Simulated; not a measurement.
**Molecular dynamics, with input and output: C$_{2}$H$_{9}$BSSi (part 1 of 2)**

- system: C$_{2}$H$_{9}$BSSi, SMILES CBC[SiH2]S
- method: RKS r2SCAN-d4/def2-SVP

The geometry comes from this level: PBE0-D4/def2-TZVP.

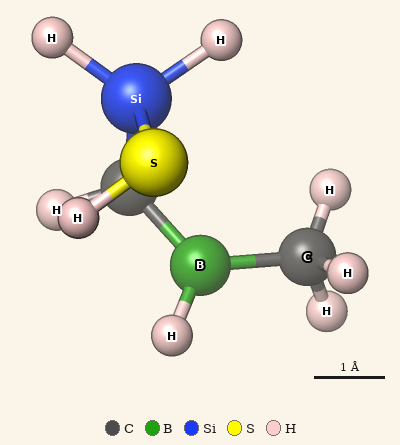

*The input geometry (ball-and-stick view, seen at a tilt).*

Bond lengths as drawn: B–C 1.55 to 1.56 Å, B–H 1.20 Å, C–H 1.09 to 1.10 Å, C–Si 1.88 Å, H–S 1.34 Å, H–Si 1.48 to 1.49 Å and S–Si 2.15 Å.

## Summary

```csv
quantity,value
outcome,finished
mean temperature over the second half,734 K
trajectory,"20 steps, 20 fs"
ensemble,nve
temperature in the input,1500 K
time step,1 fs
potential energy (last step),−21599.1040 eV
mean-field energy (last step),−21599.0164 eV
dispersion energy (last step),−0.0876 eV
SCF solution under orbital rotations (last step),stable
largest force (length of the vector) (last step),2.970 eV/Å
dipole moment (last step),1.69 D
hardware,"4 threads of Arm Neoverse V2, 23 GiB of memory available, shared host"
wall time,65 s (CPU time 4.1 min)
peak memory,0.2 GiB
```

## Remarks

So short a trajectory is not equilibrated.

## Input
```yaml
crystal:
  periodic: [false, false, false]
  atoms:
    - {symbol: C, position_ang: [-1.337828, -0.045572, 1.517703]}
    - {symbol: B, position_ang: [-0.182697, -0.774508, 0.765466]}
    - {symbol: C, position_ang: [1.120430, -0.057960, 0.320705]}
    - {symbol: Si, position_ang: [0.723169, 0.845978, -1.276444]}
    - {symbol: S, position_ang: [-0.587467, -0.279584, -2.548437]}
    - {symbol: H, position_ang: [-2.298483, -0.225330, 1.023244]}
    - {symbol: H, position_ang: [-1.204502, 1.029897, 1.655410]}
    - {symbol: H, position_ang: [-1.443010, -0.503846, 2.510511]}
    - {symbol: H, position_ang: [-0.317317, -1.940407, 0.507883]}
    - {symbol: H, position_ang: [1.435389, 0.740259, 1.004039]}
    - {symbol: H, position_ang: [1.962831, -0.724803, 0.120134]}
    - {symbol: H, position_ang: [1.978696, 1.200163, -1.989352]}
    - {symbol: H, position_ang: [-0.053172, 2.081425, -1.005955]}
    - {symbol: H, position_ang: [0.190863, -1.374911, -2.576207]}
basis:
  gaussian: {orbitals: def2-SVP}
hamiltonian: {xc: {name: r2SCAN}, dispersion: d4}
md: {timestep: 1 fs, n_steps: 20, ensemble: nve, temperature: 1500, initial_velocities: maxwell_boltzmann, seed: 283}
```

Launch command:
```bash
dft run in.yaml --threads 4 --pin off --events-out ev --progress --plain --max-ram 10444MiB
```

## The program's output
```
Functional definition: r2SCAN
  name "r2SCAN"
  cite "Furness, Kaplan, Ning, Perdew & Sun, J. Phys. Chem. Lett. 11, 8208 (2020) doi:10.1021/acs.jpclett.0c02405"
  cite "Furness, Kaplan, Ning, Perdew & Sun, J. Phys. Chem. Lett. 11, 9248 (2020) doi:10.1021/acs.jpclett.0c03077"
  parent r2scan
  parameter k0 = 0.174
  parameter k1 = 0.065
  parameter a1 = 4.9479
  exchange = r2scan_x(k0 = k0, k1 = k1, a1 = a1)
  correlation = r2scan_c
1393 factors; their error is unknown
mean field evaluation 1: about -21589.9889 eV, gradient 6.2e1 eV
mean field evaluation 2: about -21581.9696 eV, gradient 7.9e1 eV
mean field evaluation 4: about -21599.8164 eV, gradient 4.0e0 eV
mean field evaluation 8: about -21599.8600 eV, gradient 5.6e-2 eV
mean field evaluation 16: about -21599.7858 eV, gradient 1.2e-4 eV
mean field -21599.78583897 eV, -793.7774887214 hartree, gradient 2.0e-5 eV, S^2 0.000000; 0 other end points of the search recorded, 0 dependent functions left out
the calculation of the forces begins
reference -21599.78585012 eV, -793.7774891312 hartree; 28, 28 occupied and 95, 95 virtual orbitals, 1393 factors
md step     0: t =     0.00 fs  T =  1500.0 K  F+E_penalty+E_count = -21599.87215632 eV  E_kin = 2.326680 eV  conserved = -21597.54547634 eV  (28 SCF iters)
these checks for a lower state are left out or cut short: starts, cluster_reference, orbital_swaps, neighbouring_geometries, increment
1393 factors; their error is unknown
mean field -21599.66003516 eV, -793.7728655169 hartree, gradient 1.6e-5 eV, S^2 0.000000; 0 other end points of the search recorded, 0 dependent functions left out
[... from here on the field's lines of each further geometry are left out, up to the last ...]
md step     1: t =     1.00 fs  T =  1423.2 K  F+E_penalty+E_count = -21599.74628566 eV  E_kin = 2.207570 eV  conserved = -21597.53871592 eV  (29 SCF iters, 3 dispersion substeps)
md step     2: t =     2.00 fs  T =  1264.3 K  F+E_penalty+E_count = -21599.48643673 eV  E_kin = 1.961038 eV  conserved = -21597.52539904 eV  (29 SCF iters, 3 dispersion substeps)
md step     3: t =     3.00 fs  T =  1129.6 K  F+E_penalty+E_count = -21599.27945230 eV  E_kin = 1.752117 eV  conserved = -21597.52733561 eV  (30 SCF iters, 3 dispersion substeps)
md step     4: t =     4.00 fs  T =  1017.2 K  F+E_penalty+E_count = -21599.11171735 eV  E_kin = 1.577807 eV  conserved = -21597.53391082 eV  (29 SCF iters, 3 dispersion substeps)
md step     5: t =     5.00 fs  T =   875.1 K  F+E_penalty+E_count = -21598.88928341 eV  E_kin = 1.357310 eV  conserved = -21597.53197375 eV  (29 SCF iters, 3 dispersion substeps)
md step     6: t =     6.00 fs  T =   709.4 K  F+E_penalty+E_count = -21598.62733605 eV  E_kin = 1.100419 eV  conserved = -21597.52691701 eV  (31 SCF iters, 3 dispersion substeps)
md step     7: t =     7.00 fs  T =   564.8 K  F+E_penalty+E_count = -21598.39892397 eV  E_kin = 0.876114 eV  conserved = -21597.52280977 eV  (32 SCF iters, 3 dispersion substeps)
md step     8: t =     8.00 fs  T =   481.7 K  F+E_penalty+E_count = -21598.26828437 eV  E_kin = 0.747105 eV  conserved = -21597.52117945 eV  (32 SCF iters, 3 dispersion substeps)
md step     9: t =     9.00 fs  T =   472.4 K  F+E_penalty+E_count = -21598.25770810 eV  E_kin = 0.732826 eV  conserved = -21597.52488223 eV  (32 SCF iters, 3 dispersion substeps)
md step    10: t =    10.00 fs  T =   501.3 K  F+E_penalty+E_count = -21598.31015251 eV  E_kin = 0.777628 eV  conserved = -21597.53252491 eV  (32 SCF iters, 3 dispersion substeps)
md step    11: t =    11.00 fs  T =   504.8 K  F+E_penalty+E_count = -21598.31858528 eV  E_kin = 0.783054 eV  conserved = -21597.53553105 eV  (31 SCF iters, 3 dispersion substeps)
md step    12: t =    12.00 fs  T =   470.0 K  F+E_penalty+E_count = -21598.25538146 eV  E_kin = 0.729018 eV  conserved = -21597.52636340 eV  (32 SCF iters, 3 dispersion substeps)
md step    13: t =    13.00 fs  T =   480.3 K  F+E_penalty+E_count = -21598.26227063 eV  E_kin = 0.744945 eV  conserved = -21597.51732518 eV  (32 SCF iters, 3 dispersion substeps)
md step    14: t =    14.00 fs  T =   602.6 K  F+E_penalty+E_count = -21598.46092539 eV  E_kin = 0.934725 eV  conserved = -21597.52620031 eV  (32 SCF iters, 3 dispersion substeps)
md step    15: t =    15.00 fs  T =   769.8 K  F+E_penalty+E_count = -21598.73063951 eV  E_kin = 1.194083 eV  conserved = -21597.53655677 eV  (32 SCF iters, 3 dispersion substeps)
md step    16: t =    16.00 fs  T =   885.2 K  F+E_penalty+E_count = -21598.91023027 eV  E_kin = 1.373111 eV  conserved = -21597.53711921 eV  (32 SCF iters, 3 dispersion substeps)
md step    17: t =    17.00 fs  T =   930.2 K  F+E_penalty+E_count = -21598.97548242 eV  E_kin = 1.442892 eV  conserved = -21597.53259025 eV  (32 SCF iters, 3 dispersion substeps)
md step    18: t =    18.00 fs  T =   942.9 K  F+E_penalty+E_count = -21598.99008814 eV  E_kin = 1.462492 eV  conserved = -21597.52759634 eV  (30 SCF iters, 3 dispersion substeps)
md step    19: t =    19.00 fs  T =   968.1 K  F+E_penalty+E_count = -21599.02800327 eV  E_kin = 1.501595 eV  conserved = -21597.52640823 eV  (31 SCF iters, 3 dispersion substeps)
the calculation of the forces begins
reference -21599.01637048 eV, -793.7492112761 hartree; 28, 28 occupied and 95, 95 virtual orbitals, 1393 factors
1393 factors; their error is unknown
mean field evaluation 192: about -21599.0164 eV, gradient 7.2e-3 eV
mean field -21599.01635915 eV, -793.7492108596 hartree, gradient 8.6e-6 eV, S^2 0.000000; 1 other end points of the search recorded, 0 dependent functions left out
the calculation of the forces begins
reference -21599.01637048 eV, -793.7492112761 hartree; 28, 28 occupied and 95, 95 virtual orbitals, 1393 factors
md step    20: t =    20.00 fs  T =  1013.8 K  F+E_penalty+E_count = -21599.10396930 eV  E_kin = 1.572580 eV  conserved = -21597.53138919 eV  (30 SCF iters, 3 dispersion substeps)
```

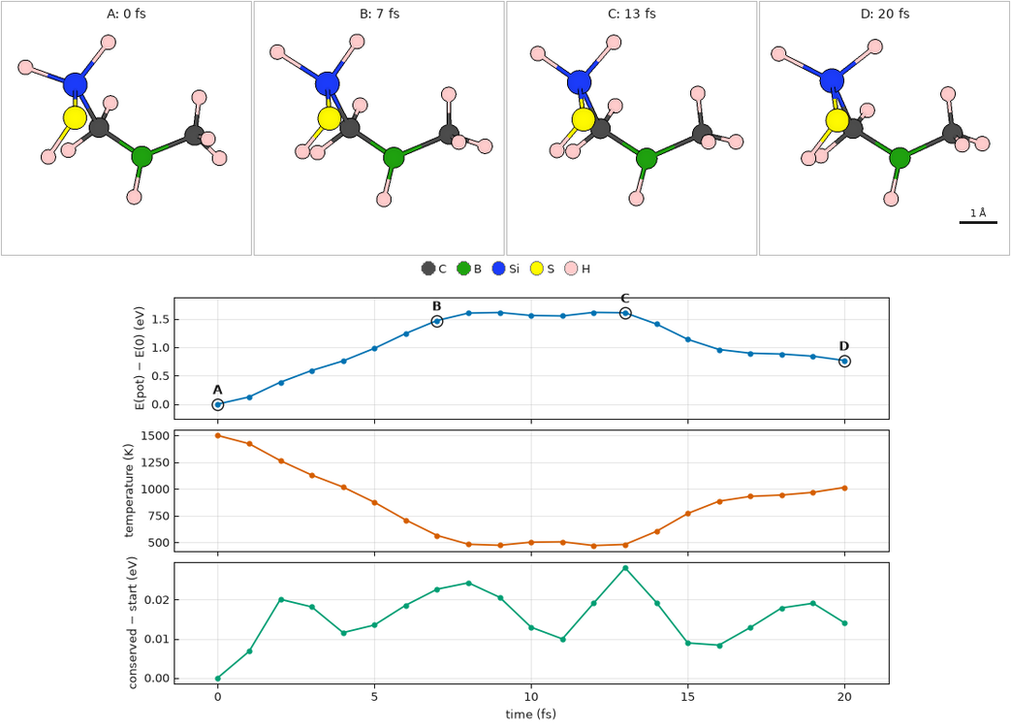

*Frames of the molecular dynamics (ball-and-stick, seen at a tilt) above the curves, on which the letters mark them.*

The trajectory kept here has 21 frames over 20 fs. The temperature starts at 1500 K, ranges from 470 to 1500 K and averages 734 K over the second half. The potential energy ends 0.768 eV above its first value. The conserved quantity stays within 0.028 eV. After an unweighted best fit of the last frame on the first, the root-mean-square displacement is 0.28 Å, and H7 has moved furthest (0.50 Å).

```
Total energy: -21599.10398063 eV, -793.7524308898 hartree
Atom 0 at    -1.454003    -0.043502     1.358766 Å, force     0.839255    -0.751469    -0.821188 eV/Å
Atom 1 at    -0.188944    -0.836058     0.743978 Å, force     0.429627     0.313838    -0.998815 eV/Å
Atom 2 at     1.261485    -0.116075     0.292649 Å, force    -0.993783    -2.286072    -1.614827 eV/Å
Atom 3 at     0.796073     0.950100    -1.282374 Å, force     0.217301    -0.606237     0.047030 eV/Å
Atom 4 at    -0.653363    -0.324611    -2.442646 Å, force     1.078621     0.093256     0.463150 eV/Å
Atom 5 at    -2.350023    -0.434359     0.828097 Å, force     0.145315     0.003223     0.427911 eV/Å
Atom 6 at    -1.366744     1.005600     1.081848 Å, force    -0.052763     0.582786     0.267600 eV/Å
Atom 7 at    -1.587504    -0.140083     2.454287 Å, force     0.008026    -0.040691    -0.238165 eV/Å
Atom 8 at    -0.345814    -2.024314     0.419729 Å, force     0.219794     0.477580     0.414913 eV/Å
Atom 9 at     1.557344     0.520009     1.102831 Å, force     0.718066     0.822065     0.664829 eV/Å
Atom 10 at     2.059647    -0.923659     0.013993 Å, force    -1.143633     1.346711     0.659593 eV/Å
Atom 11 at     1.942336     1.513700    -2.298474 Å, force    -1.180752    -0.609948     1.334801 eV/Å
Atom 12 at    -0.051908     2.011341    -0.636047 Å, force     0.183537     0.161638    -0.585245 eV/Å
Atom 13 at     0.229106    -1.386826    -2.457494 Å, force    -0.468611     0.493318    -0.021587 eV/Å
Dipole moment:     0.289129     0.055282     0.192858 e Å
```

## Trajectory as extended XYZ (Å, eV, eV/Å), 21 frames, from step=0 to step=20
```
14
Properties=species:S:1:pos:R:3:forces:R:3 step=0 time_fs=0.0 energy=-21599.87216 temperature=1500.0
C    -1.3378   -0.0456    1.5177    0.1384  -0.0245  -0.0911
B    -0.1827   -0.7745    0.7655   -0.0619   0.1137   0.0427
C     1.1204   -0.0580    0.3207   -0.0983   0.0019  -0.0627
Si    0.7232    0.8460   -1.2764    0.0577   0.0818   0.0689
S    -0.5875   -0.2796   -2.5484   -0.3047   0.0358  -0.1460
H    -2.2985   -0.2253    1.0232   -0.2580  -0.0630  -0.1238
H    -1.2045    1.0299    1.6554    0.0358   0.3005   0.0476
H    -1.4430   -0.5038    2.5105   -0.0296  -0.1293   0.2401
H    -0.3173   -1.9404    0.5079   -0.0303  -0.3010  -0.0565
H     1.4354    0.7403    1.0040    0.0918   0.2208   0.1905
H     1.9628   -0.7248    0.1201    0.2560  -0.2044  -0.0516
H     1.9787    1.2002   -1.9894    0.1345   0.0528  -0.0619
H    -0.0532    2.0814   -1.0060   -0.0593   0.1092   0.0161
H     0.1909   -1.3749   -2.5762    0.1280  -0.1946  -0.0122
14
Properties=species:S:1:pos:R:3:forces:R:3 step=1 time_fs=1.0 energy=-21599.74629 temperature=1423.2
C    -1.3466   -0.0454    1.5179    0.4161   0.3701  -0.4698
B    -0.1837   -0.7842    0.7562   -0.0644   0.5766   0.4347
C     1.1335   -0.0675    0.3177   -1.3405   1.9177   0.7639
Si    0.7297    0.8491   -1.2721    0.4345  -0.0035  -0.6096
S    -0.5936   -0.2802   -2.5449    0.1905  -0.3934   0.0328
H    -2.2977   -0.2469    1.0179   -0.3358   0.0248  -0.2627
H    -1.2124    1.0458    1.6258   -0.0446  -0.0906  -0.0548
H    -1.5059   -0.4477    2.5168    0.1189  -0.3448   0.5210
H    -0.3057   -1.9395    0.5023   -0.0841  -0.5726  -0.1255
H     1.4691    0.7465    1.0203   -0.3031  -0.3943  -0.3367
H     1.9490   -0.6967    0.1441    1.6999  -1.4495  -0.4621
H     1.9518    1.2675   -2.0742   -0.1855  -0.2169   0.3723
H    -0.0665    2.0564   -1.0722   -0.2686   0.5108   0.3122
H     0.2425   -1.3545   -2.5301   -0.2334   0.0655  -0.1157
14
Properties=species:S:1:pos:R:3:forces:R:3 step=2 time_fs=2.0 energy=-21599.48644 temperature=1264.3
C    -1.3549   -0.0450    1.5177    0.4925   0.5769  -0.6048
B    -0.1848   -0.7933    0.7473   -0.0691   0.8688   0.7725
C     1.1455   -0.0756    0.3152   -2.1418   3.1418   1.2504
Si    0.7363    0.8523   -1.2680    0.6917   0.0363  -1.2446
S    -0.5997   -0.2810   -2.5414    0.6909  -0.7908   0.2246
H    -2.3001   -0.2683    1.0101   -0.2794   0.1213  -0.3180
H    -1.2207    1.0608    1.5957   -0.1136  -0.4453  -0.1286
H    -1.5677   -0.3948    2.5281    0.2935  -0.4079   0.4695
H    -0.2949   -1.9441    0.4956   -0.1233  -0.6981  -0.1643
H     1.4999    0.7490    1.0334   -0.5967  -0.7815  -0.6726
H     1.9515   -0.6824    0.1635    2.5982  -2.2203  -0.6987
H     1.9231    1.3328   -2.1555   -0.4245  -0.4877   0.7952
H    -0.0824    2.0362   -1.1354   -0.4142   0.7934   0.5575
H     0.2918   -1.3334   -2.4852   -0.6043   0.2933  -0.2382
14
Properties=species:S:1:pos:R:3:forces:R:3 step=3 time_fs=3.0 energy=-21599.27945 temperature=1129.6
C    -1.3629   -0.0441    1.5170    0.3425   0.5568  -0.5150
B    -0.1860   -0.8017    0.7390   -0.0823   0.9334   1.0265
C     1.1558   -0.0811    0.3138   -1.6412   3.0156   1.2581
Si    0.7432    0.8555   -1.2643    0.7155   0.2458  -1.7842
S    -0.6055   -0.2820   -2.5377    1.1191  -1.0773   0.4155
H    -2.3052   -0.2885    0.9993   -0.1074   0.2225  -0.2844
H    -1.2301    1.0715    1.5643   -0.1552  -0.6650  -0.1654
H    -1.6267   -0.3458    2.5439    0.5189  -0.3737   0.1060
H    -0.2853   -1.9554    0.4872   -0.1458  -0.6228  -0.1587
H     1.5250    0.7441    1.0400   -0.7600  -0.9132  -0.7846
H     1.9788   -0.6894    0.1763    2.0755  -1.8901  -0.6492
H     1.8904    1.3934   -2.2292   -0.5400  -0.7254   1.1499
H    -0.1022    2.0236   -1.1933   -0.4293   0.8751   0.7519
H     0.3354   -1.3095   -2.4425   -0.9102   0.4183  -0.3665
14
Properties=species:S:1:pos:R:3:forces:R:3 step=4 time_fs=4.0 energy=-21599.11172 temperature=1017.2
C    -1.3707   -0.0428    1.5159    0.0534   0.3676  -0.3517
B    -0.1872   -0.8092    0.7317   -0.0952   0.7992   1.1878
C     1.1648   -0.0842    0.3134   -0.2917   1.9196   0.9361
Si    0.7503    0.8588   -1.2613    0.4911   0.6055  -2.2139
S    -0.6110   -0.2833   -2.5340    1.4254  -1.2216   0.5878
H    -2.3113   -0.3065    0.9857    0.1152   0.3153  -0.1890
H    -1.2409    1.0759    1.5314   -0.1631  -0.7078  -0.1707
H    -1.6808   -0.3004    2.5607    0.7691  -0.3289  -0.3803
H    -0.2771   -1.9727    0.4774   -0.1554  -0.3676  -0.1103
H     1.5428    0.7304    1.0392   -0.7862  -0.8098  -0.6818
H     2.0260   -0.7144    0.1829    0.5775  -0.8273  -0.4547
H     1.8525    1.4471   -2.2919   -0.5385  -0.9123   1.4109
H    -0.1262    2.0194   -1.2440   -0.2972   0.7514   0.9136
H     0.3703   -1.2816   -2.4034   -1.1044   0.4167  -0.4838
14
Properties=species:S:1:pos:R:3:forces:R:3 step=5 time_fs=5.0 energy=-21598.88928 temperature=875.1
C    -1.3783   -0.0412    1.5145   -0.2370   0.0767  -0.2620
B    -0.1885   -0.8161    0.7255   -0.0914   0.5623   1.2681
C     1.1735   -0.0858    0.3138    0.8419   0.6272   0.4501
Si    0.7576    0.8622   -1.2590    0.0839   1.0308  -2.5277
S    -0.6161   -0.2850   -2.5301    1.5826  -1.2210   0.7266
H    -2.3163   -0.3216    0.9703    0.3118   0.3814  -0.0746
H    -1.2534    1.0735    1.4968   -0.1377  -0.5728  -0.1568
H    -1.7274   -0.2581    2.5738    0.9887  -0.3244  -0.7895
H    -0.2704   -1.9935    0.4664   -0.1583  -0.0162  -0.0352
H     1.5531    0.7089    1.0318   -0.6701  -0.4855  -0.3700
H     2.0787   -0.7474    0.1852   -0.8464   0.1997  -0.2847
H     1.8095    1.4920   -2.3411   -0.4445  -1.0429   1.5732
H    -0.1530    2.0224   -1.2860   -0.0608   0.4939   1.0579
H     0.3946   -1.2497   -2.3688   -1.1626   0.2907  -0.5754
```
